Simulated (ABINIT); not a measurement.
## Elastic calculation of YSb (part 1 of 3)

- system: YSb (Fm-3m, 2 atoms in the cell)
- method: Kohn-Sham DFT of a periodic cell, LDA, JTH PAW LDA v2.0, no spin polarisation (ABINIT 10.8.3)

The structure derives from an entry of the Crystallography Open Database.

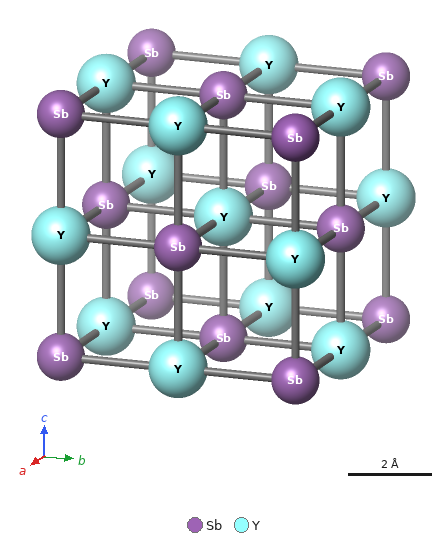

The input geometry (ball-and-stick view of the cell 4 times as large as that of the calculation, set on its symmetry axes, seen slightly off an axis). An atom can appear more than once, as a periodic image.

### Input file
```
ndtset 2

pp_dirpath "./"
pseudos "Sb.LDA_PW-JTH.xml, Y.LDA_PW-JTH.xml"

acell 3*1.0 Angstrom
rprim
     0.0000000000     3.0298586700     3.0298586700
     3.0298586700     0.0000000000     3.0298586700
     3.0298586700     3.0298586700     0.0000000000
ntypat 2
znucl 51 39
natom 2
typat 1 2
chkprim 0
chksymtnons 0
tolsym 1.0e-6
xred
            0.0            0.0            0.0
            1/2            1/2            1/2

ecut 16.0
pawecutdg 32.0
ecutsm 0.5

ngkpt 4 4 4
nshiftk 4
shiftk
     0.5000000000     0.5000000000     0.5000000000
     0.5000000000     0.0000000000     0.0000000000
     0.0000000000     0.5000000000     0.0000000000
     0.0000000000     0.0000000000     0.5000000000

ixc 7

nband 21
occopt 3
tsmear 0.00183747

nstep 80

prteig 0
prtebands 0
prtwf 0
prtden 0
prtpot 0

kptopt1 1
tolvrs1 1.0e-11
prtwf1 1
tolwfr1 1.0e-14
nbdbuf1 4
nline1 6

rfphon2 1
rfstrs2 3
rfatpol2 1 2
rfdir2 1 1 1
getwfk2 1
kptopt2 2
nqpt2 1
qpt2 0.0 0.0 0.0
tolvrs2 1.0e-8
```

### File mrgddb.in
```
merged_DDB
YSb
2
runo_DS1_DDB
runo_DS2_DDB
```

### File anaddb.abi
```
ddb_filepath "merged_DDB"
output_file "anaddb.abo"
outdata_prefix "ana"
asr 1
chneut 0
dipdip 0
dieflag 0
enunit 0
elaflag 5
instrflag 1
eivec 1
nph1l 1
qph1l 0.0 0.0 0.0 1.0
```

Hardware: 1 thread of Arm Neoverse V2, 24 GiB of memory available, shared host.

Launched with:
```bash
abinit run.abi > log 2>&1
mrgddb < mrgddb.in > mrgddb.log 2>&1
anaddb anaddb.abi > anaddb.log 2>&1
```

### Log
```
.Version 10.8.3 of ABINIT
 DATASET    1 : space group Fm -3 m (#225); Bravais cF (face-center cubic)
================================================================================
 Values of the parameters that define the memory need for DATASET  1.
     intxc =       0    ionmov =       0      iscf =      17    lmnmax =      18
     lnmax =       6     mgfft =      30  mpssoang =       3    mqgrid =    3001
     natom =       2  nloc_mem =       2    nspden =       1   nspinor =       1
    nsppol =       1      nsym =      48    n1xccc =       1    ntypat =       2
    occopt =       3   xclevel =       1
       mpw =        1155          nfft =       27000          nkpt =          10
 PAW method is used; the additional fine FFT grid is defined by:
   mgfftf=        45    nfftf =     91125
================================================================================
================================================================================

 DATASET    2 : space group Fm -3 m (#225); Bravais cF (face-center cubic)
================================================================================
 Values of the parameters that define the memory need for DATASET  2 (RF).
     intxc =       0      iscf =       7    lmnmax =      18     lnmax =       6
     mgfft =      30  mpssoang =       3    mqgrid =    3001     natom =       2
  nloc_mem =       2    nspden =       1   nspinor =       1    nsppol =       1
      nsym =      48    n1xccc =       1    ntypat =       2    occopt =       3
   xclevel =       1
      nfft =       27000          nkpt =         128
================================================================================
================================================================================

--------------------------------------------------------------------------------
------------- Echo of variables that govern the present computation ------------
--------------------------------------------------------------------------------
 -outvars: echo values of preprocessed input variables --------
            acell      1.8897261259E+00  1.8897261259E+00  1.8897261259E+00 Bohr
              amu      1.21753000E+02  8.89058500E+01
          chkprim           0
      chksymtnons           0
             ecut      1.60000000E+01 Hartree
           ecutsm      5.00000000E-01 Hartree
           getwfk1          0
           getwfk2          1
             iscf1         17
             iscf2          7
              ixc           7
           jdtset        1    2
                       outvar_i_n : Printing only first  50 k-points.
           kptopt1          1
           kptopt2          2
         kptrlatt        4   -4    4     -4    4    4     -4   -4    4
          kptrlen      4.58048247E+01
            natom           2
            nband1         21
            nband2         21
           nbdbuf1          4
           nbdbuf2          2
           ndtset           2
            ngfft          30      30      30
          ngfftdg          45      45      45
             nkpt1         10
             nkpt2        128
            nline1          6
            nline2          4
             nqpt1          0
             nqpt2          1
            nstep          80
             nsym          48
           ntypat           2
                       prtocc : prtvol=0, do not print more k-points.
           occopt           3
        optdriver1          0
        optdriver2          1
        pawecutdg      3.20000000E+01 Hartree
           prtden           0
        prtebands           0
           prteig           0
            prtwf1          1
            prtwf2          0
           rfphon1          0
           rfphon2          1
           rfstrs1          0
           rfstrs2          3
            rprim      0.0000000000E+00  3.0298586700E+00  3.0298586700E+00
                       3.0298586700E+00  0.0000000000E+00  3.0298586700E+00
                       3.0298586700E+00  3.0298586700E+00  0.0000000000E+00
           shiftk      5.00000000E-01  5.00000000E-01  5.00000000E-01
          spgroup         225
           tolsym      1.00000000E-06
           tolvrs1     1.00000000E-11
           tolvrs2     1.00000000E-08
           tolwfr1     1.00000000E-14
           tolwfr2     0.00000000E+00
           tsmear      1.83747000E-03 Hartree
            typat      1  2
           useylm           1
                       outvars : Printing only first  50 k-points.
           xangst      0.0000000000E+00  0.0000000000E+00  0.0000000000E+00
                       3.0298586700E+00  3.0298586700E+00  3.0298586700E+00
            xcart      0.0000000000E+00  0.0000000000E+00  0.0000000000E+00
                       5.7256030865E+00  5.7256030865E+00  5.7256030865E+00
             xred      0.0000000000E+00  0.0000000000E+00  0.0000000000E+00
                       5.0000000000E-01  5.0000000000E-01  5.0000000000E-01
            znucl       51.00000   39.00000

================================================================================

 chkinp: Checking input parameters for consistency, jdtset=   1.

 chkinp: Checking input parameters for consistency, jdtset=   2.

================================================================================
== DATASET  1 ==================================================================

--- !DatasetInfo
iteration_state: {dtset: 1, }
dimensions: {natom: 2, nkpt: 10, mband: 21, nsppol: 1, nspinor: 1, nspden: 1, mpw: 1155, }
cutoff_energies: {ecut:  16.0, pawecutdg:  32.0, }
electrons: {nelect:   2.60000000E+01, charge:   0.00000000E+00, occopt:   3.00000000E+00, tsmear:   1.83747000E-03, }
meta: {optdriver: 0, ionmov: 0, optcell: 0, iscf: 17, paral_kgb: 0, }
...

 Exchange-correlation functional for the present dataset will be:
  LDA: Perdew-Wang 92 LSD fit to Ceperley-Alder data - ixc=7
  J.P.Perdew and Y.Wang, PRB 45, 13244 (1992)

 Real(R)+Recip(G) space primitive vectors, cartesian coordinates (Bohr,Bohr^-1):
 R(1)=  0.0000000  5.7256031  5.7256031  G(1)= -0.0873270  0.0873270  0.0873270
 R(2)=  5.7256031  0.0000000  5.7256031  G(2)=  0.0873270 -0.0873270  0.0873270
 R(3)=  5.7256031  5.7256031  0.0000000  G(3)=  0.0873270  0.0873270 -0.0873270
 Unit cell volume ucvol=  3.7539952E+02 bohr^3
 Angles (23,13,12)=  6.00000000E+01  6.00000000E+01  6.00000000E+01 degrees

 Coarse grid specifications (used for wave-functions):

 getcut: wavevector=  0.0000  0.0000  0.0000  ngfft=  30  30  30
         ecut(hartree)=     16.000   => boxcut(ratio)=   2.05988

 Fine grid specifications (used for densities):

 getcut: wavevector=  0.0000  0.0000  0.0000  ngfft=  45  45  45
         ecut(hartree)=     32.000   => boxcut(ratio)=   2.13391

--- Pseudopotential description ------------------------------------------------
- pspini: atom type   1  psp file is ./Sb.LDA_PW-JTH.xml
 Pseudopotential format is: paw10
 basis_size (lnmax)=  6 (lmn_size= 18), orbitals=   0   0   1   1   2   2
 Spheres core radius: rc_sph= 2.40089151
 Shapefunction is BESSEL type: shapef(r,l)=aa(1,l)*jl(q(1,l)*r)+aa(2,l)*jl(q(2,l)*r)
 Radius for shape functions =  2.00542650
 Compensation charge density is not taken into account in XC energy/potential

- pspini: atom type   2  psp file is ./Y.LDA_PW-JTH.xml
 Pseudopotential format is: paw10
 basis_size (lnmax)=  6 (lmn_size= 18), orbitals=   0   0   1   1   2   2
 Spheres core radius: rc_sph= 2.22006614
 Shapefunction is BESSEL type: shapef(r,l)=aa(1,l)*jl(q(1,l)*r)+aa(2,l)*jl(q(2,l)*r)
 Radius for shape functions =  1.86063522
 Compensation charge density is not taken into account in XC energy/potential

   1.00461924E+03                                ecore*ucvol(ha*bohr**3)
--------------------------------------------------------------------------------

================================================================================

--- !BeginCycle
iteration_state: {dtset: 1, }
solver: {iscf: 17, nstep: 80, nline: 6, wfoptalg: 10, }
tolerances: {tolwfr: 1.00E-14, tolvrs: 1.00E-11, }
...

     iter   Etot(hartree)      deltaE(h)  residm     nres2
 ETOT  1  -120.87328160491    -1.209E+02 9.745E-01 2.782E+00
 ETOT  2  -121.74656297729    -8.733E-01 1.975E-04 1.491E+00
 ETOT  3  -121.74047544849     6.088E-03 9.900E-04 4.189E-01
 ETOT  4  -121.73929955237     1.176E-03 5.381E-05 9.662E-03
 ETOT  5  -121.73927134961     2.820E-05 3.599E-05 2.681E-03
 ETOT  6  -121.73926853574     2.814E-06 6.889E-07 8.236E-05
 ETOT  7  -121.73926847461     6.113E-08 5.951E-08 4.368E-06
 ETOT  8  -121.73926847940    -4.795E-09 2.330E-09 1.578E-06
 ETOT  9  -121.73926847555     3.854E-09 3.362E-10 1.075E-07
 ETOT 10  -121.73926847561    -6.374E-11 7.805E-11 9.330E-09
 ETOT 11  -121.73926847562    -7.319E-12 1.252E-12 1.682E-10
 ETOT 12  -121.73926847562    -1.123E-12 9.413E-14 7.629E-12
 ETOT 13  -121.73926847562     6.679E-13 9.940E-15 1.145E-12

 At SCF step   13  max residual=  9.94E-15 < tolwfr=  1.00E-14 AND nres2   =  1.15E-12 < tolvrs=  1.00E-11 =>converged.

 Cartesian components of stress tensor (hartree/bohr^3)
  sigma(1 1)= -7.58628318E-06  sigma(3 2)=  0.00000000E+00
  sigma(2 2)= -7.58628318E-06  sigma(3 1)=  0.00000000E+00
  sigma(3 3)= -7.58628318E-06  sigma(2 1)=  0.00000000E+00

--- !ResultsGS
iteration_state: {dtset: 1, }
comment   : Summary of ground state results
lattice_vectors:
- [  0.0000000,   5.7256031,   5.7256031, ]
- [  5.7256031,   0.0000000,   5.7256031, ]
- [  5.7256031,   5.7256031,   0.0000000, ]
lattice_lengths: [   8.09723,    8.09723,    8.09723, ]
lattice_angles: [ 60.000,  60.000,  60.000, ] # degrees, (23, 13, 12)
lattice_volume:   3.7539952E+02
convergence: {deltae:  6.679E-13, res2:  1.145E-12, residm:  9.940E-15, diffor: null, }
etotal    :  -1.21739268E+02
entropy   :   0.00000000E+00
fermie    :   2.92609932E-01
cartesian_stress_tensor: # hartree/bohr^3
- [ -7.58628318E-06,   0.00000000E+00,   0.00000000E+00, ]
- [  0.00000000E+00,  -7.58628318E-06,   0.00000000E+00, ]
- [  0.00000000E+00,   0.00000000E+00,  -7.58628318E-06, ]
pressure_GPa:   2.2320E-01
xred      :
- [  0.0000E+00,   0.0000E+00,   0.0000E+00, Sb]
- [  5.0000E-01,   5.0000E-01,   5.0000E-01,  Y]
cartesian_forces: # hartree/bohr
- [ -0.00000000E+00,  -0.00000000E+00,  -0.00000000E+00, ]
- [ -0.00000000E+00,  -0.00000000E+00,  -0.00000000E+00, ]
force_length_stats: {min:   0.00000000E+00, max:   0.00000000E+00, mean:   0.00000000E+00, }
...

 Integrated electronic density in atomic spheres:
 ------------------------------------------------
 Atom  Sphere_radius  Integrated_density
    1        2.40089         12.69789378
    2        2.22007          8.06202168

================================================================================

 ----iterations are completed or convergence reached----

 Mean square residual over all n,k,spin=   46.084E-16; max=  99.396E-16
 reduced coordinates (array xred) for    2 atoms
       0.000000000000      0.000000000000      0.000000000000
       0.500000000000      0.500000000000      0.500000000000
 rms dE/dt=  0.0000E+00; max dE/dt=  0.0000E+00; dE/dt below (all hartree)
    1       0.000000000000      0.000000000000      0.000000000000
    2       0.000000000000      0.000000000000      0.000000000000

 cartesian coordinates (angstrom) at end:
    1      0.00000000000000     0.00000000000000     0.00000000000000
    2      3.02985867000000     3.02985867000000     3.02985867000000

 cartesian forces (hartree/bohr) at end:
    1     -0.00000000000000    -0.00000000000000    -0.00000000000000
    2     -0.00000000000000    -0.00000000000000    -0.00000000000000
 frms,max,avg= 0.0000000E+00 0.0000000E+00   0.000E+00  0.000E+00  0.000E+00 h/b

 cartesian forces (eV/Angstrom) at end:
    1     -0.00000000000000    -0.00000000000000    -0.00000000000000
    2     -0.00000000000000    -0.00000000000000    -0.00000000000000
 frms,max,avg= 0.0000000E+00 0.0000000E+00   0.000E+00  0.000E+00  0.000E+00 e/A
 length scales=  1.889726125908  1.889726125908  1.889726125908 bohr
              =  1.000000000000  1.000000000000  1.000000000000 angstroms
 Fermi (or HOMO) energy (hartree) =   0.29261   Average Vxc (hartree)=  -0.36925
 Eigenvalues (hartree) for nkpt=  10  k points:
 kpt#   1, nband= 21, wtk=  0.09375, kpt= -0.1250 -0.2500  0.0000 (reduced coord)
  -1.27236   -0.73397   -0.73376   -0.73242   -0.73233   -0.73232   -0.54009   -0.53858
  -0.53822   -0.05969    0.20995    0.25654    0.26688    0.32574    0.36819    0.38301
   0.41816    0.44631    0.55120    0.58940    0.60519
      occupation numbers for kpt#   1
   2.00000    2.00000    2.00000    2.00000    2.00000    2.00000    2.00000    2.00000
   2.00000    2.00000    2.00000    2.00000    2.00000    0.00000    0.00000    0.00000
   0.00000    0.00000    0.00000    0.00000    0.00000
 prteigrs : prtvol=0 or 1, do not print more k-points.
```
